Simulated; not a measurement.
# Optical absorption of TlSe by LDA, PBEsol and r²SCAN

TlSe in the tetragonal space group I4/mcm, with a = 8.020 Å and c = 6.971 Å. The same cell was run with LDA, PBEsol and r²SCAN on 6 × 6 × 6 k-points with the bands interpolated in between, from independent transitions between the bands. The plot shows ε₂ for a field along the optic axis.

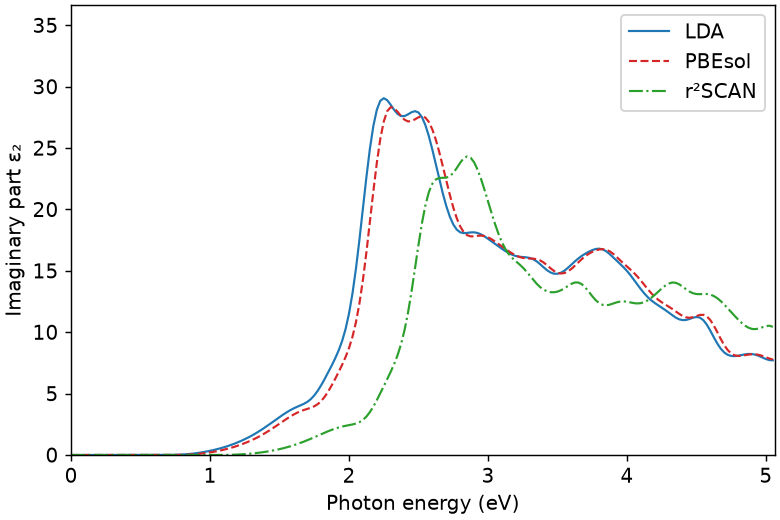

| functional | smallest vertical gap (eV) | ε∞, field along the optic axis | one peak of ε₂ (eV) |
| --- | --- | --- | --- |
| LDA | 0.45 | 15.26 | 2.3 |
| PBEsol | 0.49 | 14.78 | 2.3 |
| r²SCAN | 0.86 | 11.99 | 2.9 |

r²SCAN opens the widest vertical gap, 0.86 eV, 0.41 eV more than LDA, and has the lowest ε∞. Local fields are left out. These functionals as a rule give too small a gap, while the missing spin–orbit coupling, sizeable for Tl, as a rule widens it.

Unless a measurement is named, the values are calculated.

Measured cost of the runs behind these results (SCF, optical response and bands, TlSe, 8 atoms, k-mesh 4×4×4, dense mesh 6×6×6), all on 4 threads of Intel Xeon 6975P-C (Granite Rapids), shared host:

| level | cutoff | wall time |
| --- | --- | --- |
| PBEsol | 420 eV | 1.9 min |
| LDA | 420 eV | 3 min |
| r2SCAN | 500 eV | 5.7 min |
